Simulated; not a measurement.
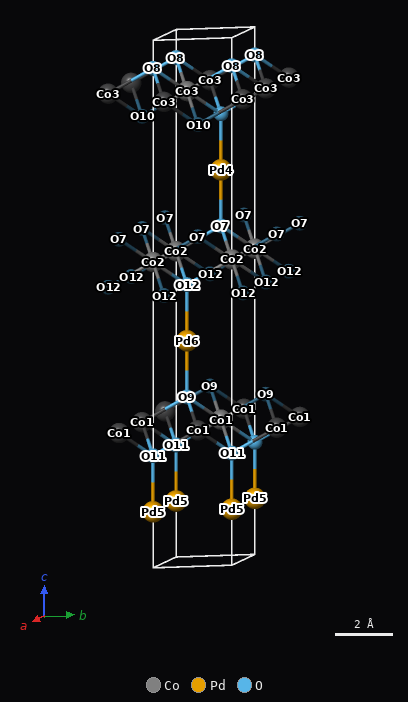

The structure as given in the input (ball-and-stick view of the cell of the calculation, set on other vectors, seen slightly off an axis; neighbours outside the cell are drawn fainter; atoms are numbered from 1 in the order of the input).

## CoPdO2: single-point calculation (part 1 of 2)

The run: single-point calculation of CoPdO2 (P3m1, 12 atoms in the cell). Method and program: DFT PBE+U, scalar-relativistic, plane waves, PAW, Ueff = 3.32 eV on Co d, no spin polarisation.

The structure derives from an entry of the Crystallography Open Database. It belongs to a series of runs on one base structure; here: the crystal opened by +1.00 A across the cut. Figures and captions count atoms from 1; the log counts them from 0 in places.

## The input
```yaml
crystal:
  lattice:
    - [-2.8661705614, 0.0, 0.0]
    - [-1.4330852807, -2.4821765177, 0.0]
    - [0.0, 0.0, 18.8332604629]
  atoms:
    - { symbol: Co, position: [0.6666666667, 0.6666666667, 0.735916802] }
    - { symbol: Co, position: [1.0, 0.0, 0.4202826522] }
    - { symbol: Co, position: [0.3333333333, 0.3333333333, 0.1046485024] }
    - { symbol: Pd, position: [0.6666666667, 0.6666666667, 0.2624655773] }
    - { symbol: Pd, position: [1.0, 0.0, 0.8937338769] }
    - { symbol: Pd, position: [0.3333333333, 0.3333333333, 0.5780997271] }
    - { symbol: O, position: [0.6666666667, 0.6666666667, 0.3687943614] }
    - { symbol: O, position: [1.0, 1.0, 0.0531602115] }
    - { symbol: O, position: [0.3333333333, 0.3333333333, 0.6844285112] }
    - { symbol: O, position: [0.6666666667, 0.6666666667, 0.1561367932] }
    - { symbol: O, position: [1.0, 0.0, 0.7874050928] }
    - { symbol: O, position: [0.3333333333, 0.3333333333, 0.471770943] }
basis:
  ecutwfc: 420
kpoints:
  mp_grid: { grid: [19, 19, 3] }
hamiltonian:
  xc: pbe
  hubbard: { sites: [{ species: Co, l: d, u_eff: 3.32 }] }
scf:
  occupations: { method: gaussian, width: 0.15 }
output:
  forces: true
  stress: true
  eigenvalues: true
  write_density: true
  write_potential: true
  elf: true
  volumetric_format: npy
```

Launch command:
```bash
dft run input.yaml --threads 2 --pin off --max-ram 5120MiB --backend cpu --events-out ev --progress --plain --runs-dir out
```

## Output
```
Co: projections on atomic orbitals take those of the free atom [Ne] 3s2 3p6 3d7 4s2, of charge +0.00 (hamiltonian.pseudopotentials.projection_atoms); the dataset's partial waves leave at most 1.4e-6 of an orbital's norm unspanned inside its sphere
Pd: projections on atomic orbitals take those of the free atom [Ar 3d10] 4s2 4p6 4d10, of charge +0.00 (hamiltonian.pseudopotentials.projection_atoms); the dataset's partial waves leave at most 1.0e-5 of an orbital's norm unspanned inside its sphere
O: projections on atomic orbitals take those of the free atom [He] 2s2 2p4, of charge +0.00 (hamiltonian.pseudopotentials.projection_atoms); the dataset's partial waves leave at most 1.9e-8 of an orbital's norm unspanned inside its sphere
Engine: dft, aarch64-unknown-linux-gnu
Pseudopotentials: kind: paw
Pseudopotential: Co, paw, valence charge 17, recommended cutoff 420 eV (normal), Co.paw
Pseudopotential: Pd, paw, valence charge 18, recommended cutoff 420 eV (normal), Pd.paw
Pseudopotential: O, paw, valence charge 6, recommended cutoff 420 eV (normal), O.paw
Functional definition: PBE
  parameter kappa = 0.804
  parameter beta = 0.06672455060314922
  exchange = pbe_x(kappa = kappa, mu = beta*pi^2/3)
  correlation = pbe_c(beta = beta)
Crystal: 12 atoms, lattice volume = 133.986 Å³
Basis set: ecut = 420 eV, 2631 PW (Γ), exchange–correlation on 40×40×256 points (8 copies of the dense FFT grid, shifted against one another)
Bands: 85, of which v1, the nominal top of the filled ones, is band 71 counted from 1 (70 counted from 0)
Symmetry: 6 space group operations
Space group: P3m1 (ITA 156), of the structure as read, at distance tolerance 5.1e-5 Å
k-points: 110 of 1083 (time reversal used)
Non-local potential: Co, projectors of the file, l = 0: 3, l = 1: 2, l = 2: 3, l = 3: 1
Non-local potential: Pd, projectors of the file, l = 0: 2, l = 1: 2, l = 2: 2, l = 3: 1
Non-local potential: O, projectors of the file, l = 0: 2, l = 1: 2, l = 2: 1
PAW form: soft (Blöchl's): semilocal exchange-correlation on the pseudo side does not see the compensation charge
PAW one-centre angular grid: Co, 590 points (default); XC on 64 Gauss nodes
PAW one-centre angular grid: Pd, 590 points (default); XC on 64 Gauss nodes
PAW one-centre angular grid: O, 110 points (default); XC on 64 Gauss nodes
Initial density: superposition of atomic densities (chi_scale 0.1, normalization cell, long waves of neutral atoms under a Hubbard term (reshape's long-wave potential 0.96 eV rms, cloud 2.05 Å wide))
Initial wavefunctions: pseudopotential atomic-orbital guess
Functional: x = pbe(κ = 0.804, μ = 0.2195149727645171), c = pbe(β = 0.06672455060314922)
SCF iter   1: F=—  HF=-39725.484142 eV  |F-HF|=—  |Δ(HF+E_count)|=         —  Δρ=6.01e-1  dr2=8.47e2  ethr=3.10e-3  ⟨swp⟩=5.5  Hψ=31611  notcnv=0  defer=68
preconditioner: auto → LDOS  [metal: Δε(μ)=0.001 eV  Ē_g=10.466 eV  σ=0.150 eV  W_gap=0.00  n_scr=58 (ndim 8)  ℏωp=30.9 eV  f_vac=0.039  D(μ)=7.52/eV (n_scr^D=84)  β→1.0]
SCF iter   2: F=—  HF=-40552.291028 eV  |F-HF|=—  |Δ(HF+E_count)|=    8.27e2  Δρ=1.69e0  dr2=3.84e3  ethr=3.10e-3  ⟨swp⟩=16.6  Hψ=82621  notcnv=0  defer=521  recentre
SCF iter   3: F=—  HF=-39749.634647 eV  |F-HF|=—  |Δ(HF+E_count)|=    8.03e2  Δρ=5.98e-1  dr2=1.15e3  ethr=3.10e-3  ⟨swp⟩=9.6  Hψ=46457  notcnv=0  defer=783
SCF iter   4: F=—  HF=-39738.510226 eV  |F-HF|=—  |Δ(HF+E_count)|=    1.11e1  Δρ=6.27e-1  dr2=1.03e3  ethr=3.10e-3  ⟨swp⟩=8.2  Hψ=40571  notcnv=0  defer=629
SCF iter   5: F=—  HF=-39704.560776 eV  |F-HF|=—  |Δ(HF+E_count)|=    3.39e1  Δρ=2.54e-1  dr2=1.54e2  ethr=3.10e-3  ⟨swp⟩=4.9  Hψ=24224  notcnv=0  defer=474
SCF iter   6: F=—  HF=-39698.477630 eV  |F-HF|=—  |Δ(HF+E_count)|=    6.08e0  Δρ=2.69e-1  dr2=2.28e2  ethr=3.10e-3  ⟨swp⟩=2.9  Hψ=16224  notcnv=0  defer=460
SCF iter   7: F=—  HF=-39690.843271 eV  |F-HF|=—  |Δ(HF+E_count)|=    7.63e0  Δρ=1.44e-1  dr2=3.59e1  ethr=3.10e-3  ⟨swp⟩=3.7  Hψ=17814  notcnv=0  defer=471
SCF iter   8: F=—  HF=-39695.032171 eV  |F-HF|=—  |Δ(HF+E_count)|=    4.19e0  Δρ=2.52e-1  dr2=1.74e2  ethr=3.10e-3  ⟨swp⟩=3.4  Hψ=20680  notcnv=0  defer=492  recentre
SCF iter   9: F=—  HF=-39691.986636 eV  |F-HF|=—  |Δ(HF+E_count)|=    3.05e0  Δρ=1.28e-1  dr2=4.32e1  ethr=3.10e-3  ⟨swp⟩=3.4  Hψ=20008  notcnv=0  defer=464
SCF iter  10: F=—  HF=-39690.893434 eV  |F-HF|=—  |Δ(HF+E_count)|=    1.09e0  Δρ=5.13e-2  dr2=7.70e0  ethr=3.10e-3  ⟨swp⟩=2.1  Hψ=13066  notcnv=0  defer=465
SCF iter  11: F=—  HF=-39690.600262 eV  |F-HF|=—  |Δ(HF+E_count)|=   2.93e-1  Δρ=3.58e-2  dr2=4.64e0  ethr=3.10e-3  ⟨swp⟩=2.1  Hψ=11226  notcnv=0  defer=461
SCF iter  12: F=—  HF=-39690.519036 eV  |F-HF|=—  |Δ(HF+E_count)|=   8.12e-2  Δρ=3.11e-2  dr2=4.04e0  ethr=3.10e-3  ⟨swp⟩=2.1  Hψ=10447  notcnv=0  defer=467
SCF iter  13: F=—  HF=-39690.460862 eV  |F-HF|=—  |Δ(HF+E_count)|=   5.82e-2  Δρ=2.32e-2  dr2=3.02e0  ethr=2.86e-3  ⟨swp⟩=2.0  Hψ=10439  notcnv=0  defer=467
SCF iter  14: F=—  HF=-39690.461579 eV  |F-HF|=—  |Δ(HF+E_count)|=   7.17e-4  Δρ=2.61e-2  dr2=2.66e0  ethr=2.14e-3  ⟨swp⟩=2.1  Hψ=9979  notcnv=0  defer=471
SCF iter  15: F=—  HF=-39690.355469 eV  |F-HF|=—  |Δ(HF+E_count)|=   1.06e-1  Δρ=9.71e-3  dr2=7.32e-1  ethr=1.89e-3  ⟨swp⟩=2.4  Hψ=10396  notcnv=0  defer=481
SCF iter  16: F=—  HF=-39690.348672 eV  |F-HF|=—  |Δ(HF+E_count)|=   6.80e-3  Δρ=1.12e-2  dr2=6.90e-1  ethr=5.19e-4  ⟨swp⟩=2.3  Hψ=11619  notcnv=0  defer=501
SCF iter  17: F=—  HF=-39690.341849 eV  |F-HF|=—  |Δ(HF+E_count)|=   6.82e-3  Δρ=8.66e-3  dr2=1.43e-1  ethr=4.89e-4  ⟨swp⟩=2.1  Hψ=9734  notcnv=0  defer=496
SCF iter  18: F=—  HF=-39690.337171 eV  |F-HF|=—  |Δ(HF+E_count)|=   4.68e-3  Δρ=4.58e-3  dr2=6.57e-2  ethr=1.02e-4  ⟨swp⟩=2.0  Hψ=11469  notcnv=0  defer=495
SCF iter  19: F=—  HF=-39690.335653 eV  |F-HF|=—  |Δ(HF+E_count)|=   1.52e-3  Δρ=2.40e-3  dr2=1.40e-2  ethr=4.66e-5  ⟨swp⟩=1.1  Hψ=10448  notcnv=0  defer=490
SCF iter  20: F=—  HF=-39690.335563 eV  |F-HF|=—  |Δ(HF+E_count)|=   8.97e-5  Δρ=1.38e-3  dr2=6.42e-3  ethr=9.91e-6  ⟨swp⟩=1.0  Hψ=8971  notcnv=0  defer=490
SCF iter  21: F=—  HF=-39690.335410 eV  |F-HF|=—  |Δ(HF+E_count)|=   1.53e-4  Δρ=9.29e-4  dr2=9.47e-4  ethr=4.55e-6  ⟨swp⟩=1.0  Hψ=8823  notcnv=0  defer=490
SCF iter  22: F=—  HF=-39690.335469 eV  |F-HF|=—  |Δ(HF+E_count)|=   5.90e-5  Δρ=9.77e-4  dr2=1.00e-3  ethr=6.72e-7  ⟨swp⟩=1.9  Hψ=9793  notcnv=0  defer=490
SCF iter  23: F=—  HF=-39690.335447 eV  |F-HF|=—  |Δ(HF+E_count)|=   2.27e-5  Δρ=6.16e-4  dr2=3.94e-4  ethr=6.72e-7  ⟨swp⟩=2.0  Hψ=10475  notcnv=0  defer=490
SCF iter  24: F=—  HF=-39690.335477 eV  |F-HF|=—  |Δ(HF+E_count)|=   3.09e-5  Δρ=4.38e-4  dr2=1.82e-4  ethr=2.79e-7  ⟨swp⟩=1.2  Hψ=8842  notcnv=0  defer=490
SCF iter  25: F=—  HF=-39690.335499 eV  |F-HF|=—  |Δ(HF+E_count)|=   2.12e-5  Δρ=2.49e-4  dr2=3.24e-5  ethr=1.29e-7  ⟨swp⟩=1.2  Hψ=8986  notcnv=0  defer=490
SCF iter  26: F=—  HF=-39690.335508 eV  |F-HF|=—  |Δ(HF+E_count)|=   9.73e-6  Δρ=1.80e-4  dr2=2.10e-5  ethr=2.30e-8  ⟨swp⟩=1.4  Hψ=9182  notcnv=0  defer=490
SCF iter  27: F=—  HF=-39690.335522 eV  |F-HF|=—  |Δ(HF+E_count)|=   1.33e-5  Δρ=2.05e-4  dr2=5.62e-5  ethr=1.49e-8  ⟨swp⟩=2.0  Hψ=16324  notcnv=0  defer=490  recentre
SCF iter  28: F=—  HF=-39690.335518 eV  |F-HF|=—  |Δ(HF+E_count)|=   3.40e-6  Δρ=9.95e-5  dr2=9.73e-6  ethr=1.49e-8  ⟨swp⟩=2.0  Hψ=12784  notcnv=0  defer=490
SCF iter  29: F=—  HF=-39690.335520 eV  |F-HF|=—  |Δ(HF+E_count)|=   1.77e-6  Δρ=7.63e-5  dr2=6.18e-6  ethr=6.90e-9  ⟨swp⟩=1.5  Hψ=9047  notcnv=0  defer=490
SCF iter  30: F=—  HF=-39690.335520 eV  |F-HF|=—  |Δ(HF+E_count)|=   1.47e-7  Δρ=5.17e-5  dr2=2.11e-6  ethr=4.38e-9  ⟨swp⟩=1.1  Hψ=8856  notcnv=0  defer=490
SCF iter  31: F=—  HF=-39690.335521 eV  |F-HF|=—  |Δ(HF+E_count)|=   8.17e-7  Δρ=5.53e-5  dr2=3.90e-6  ethr=1.50e-9  ⟨swp⟩=2.0  Hψ=14096  notcnv=0  defer=490
SCF iter  32: F=—  HF=-39690.335521 eV  |F-HF|=—  |Δ(HF+E_count)|=   2.42e-7  Δρ=5.52e-5  dr2=3.45e-6  ethr=1.50e-9  ⟨swp⟩=2.0  Hψ=16517  notcnv=0  defer=490
SCF iter  33: F=—  HF=-39690.335521 eV  |F-HF|=—  |Δ(HF+E_count)|=   2.85e-7  Δρ=2.65e-5  dr2=6.04e-7  ethr=1.50e-9  ⟨swp⟩=2.0  Hψ=9987  notcnv=0  defer=490
SCF iter  34: F=—  HF=-39690.335521 eV  |F-HF|=—  |Δ(HF+E_count)|=   2.10e-7  Δρ=2.27e-5  dr2=4.10e-7  ethr=4.29e-10  ⟨swp⟩=1.0  Hψ=8807  notcnv=0  defer=490
SCF iter  35: F=—  HF=-39690.335521 eV  |F-HF|=—  |Δ(HF+E_count)|=   1.98e-7  Δρ=1.16e-5  dr2=1.37e-7  ethr=2.91e-10  ⟨swp⟩=2.2  Hψ=12230  notcnv=0  defer=490
SCF iter  36: F=-39690.335521 eV  HF=-39690.335521 eV  |F-HF|=4.93e-8  |Δ(HF+E_count)|=   7.40e-9  Δρ=1.04e-5  dr2=9.84e-8  ethr=7.09e-11  ⟨swp⟩=20.4  Hψ=72030  notcnv=0
SCF 1 converged in 36 iterations: F = -39690.335521 eV  dr2 = 9.84e-8
  greatest PAW one-centre occupation: 1.000 electrons in one spin orbital (limit 2), on the Co atom at site 2 (counted from 0), in its partial waves of l = 0
```

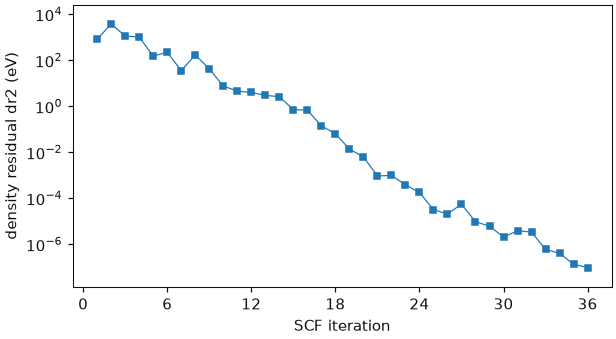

Convergence of the self-consistent field: density residual dr2 against the SCF iteration. The residual falls unevenly and jumps up by a factor of two or more 3 times on the way down.

```
SCF converged after 36 iterations
Free energy (F): -39690.335521 eV
Harris-Foulkes:  -39690.335521 eV  (|F-HF|=4.93e-8)
Internal energy: -39690.289388 eV  (E = F + TS)
E sigma→0 (E₀):  -39690.312455 eV
Entropy (-TS):   -0.046133 eV (-3.844 meV/atom)
Fermi energy:    12.764771 eV
--- Per-component energies (eV) ---
  E_band       = -1714.129444
  E_kinetic    = 3930.065799
  E_local      = -21242.411136  (includes V_loc(G=0)·N_el)
  E_nonlocal   = 2304.134755
  E_hartree    = 8883.569700
  E_xc         = -1415.938230
  E_vxc        = -1802.514123  (∫ρ·V_xc dr)
  E_hubbard    = 5.122293  (on-site DFT+U / exact-exchange correction)
  E_vhub       = -26.401741  (the Hubbard potential's part of the band-sum identity)
  E_paw        = -16733.026627  (= ΣΔE_a)
  E_vpaw       = -2644.156447  (= ΣTr[D̂ρ^β])
  E_aug_tail   = 0.014846  (compensation charges beyond the density's cutoff)
  E_ewald      = -15421.820788
  E_smearing   = -0.046133  (= −TS)
  E_closure    = -0.000000  (closes the sum)
  Σ components = -39690.335521   (vs F -39690.335521, Δ=0.00e0)
```

Time and hardware: the PBE+U single point behind this (12 atoms in its input) needed 5.9 min of wall time on 2 threads of Arm Neoverse V1, with a peak memory of 1.5 GiB. The host was shared, and the program was a development build.
